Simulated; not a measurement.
# Counting the atoms in a cell of ThRh₂Si₂

ThRh₂Si₂, tetragonal, space group I4/mmm (No. 139), a = 4.094 Å and c = 10.092 Å. The picture shows the structure after relaxing cell and atoms with r²SCAN with rVV10 dispersion.

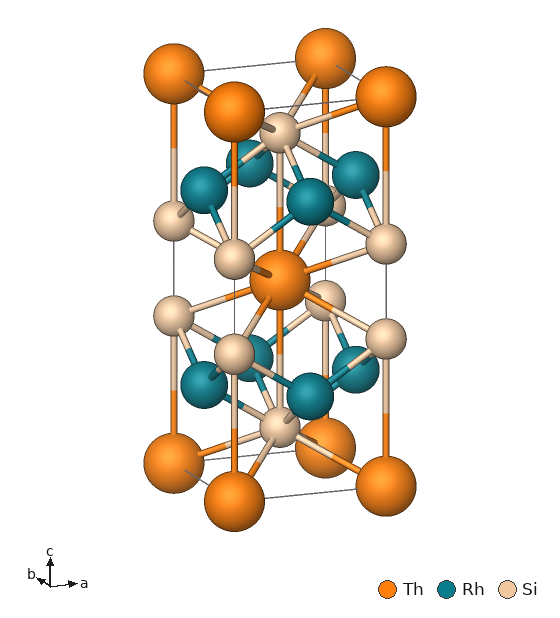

The picture shows more atoms than one cell owns: a corner is shared by eight cells, an edge by four and a face by two. That gives:

| element | place | drawn | share of each | atoms |
| --- | --- | --- | --- | --- |
| Th | at a corner | 8 | 1/8 | 1 |
| Th | inside | 1 | 1 | 1 |
| Rh | on a face | 8 | 1/2 | 4 |
| Si | on an edge | 8 | 1/4 | 2 |
| Si | inside | 2 | 1 | 2 |

So the cell holds 2 Th, 4 Rh and 4 Si, which is two formula units of ThRh₂Si₂.

Its volume is 169.17 Å³ and the atoms in it weigh 988.04 u, so the density is 988.04 × 1.6605 / 169.17 = 9.70 g/cm³.

Measured cost: 78 s on 2 threads of Intel Xeon 6975P-C (Granite Rapids), shared host (cell relaxation, r2SCAN+rVV10, ThSi2Rh2, 5 atoms, k-mesh 11×11×11, cutoff 500 eV).
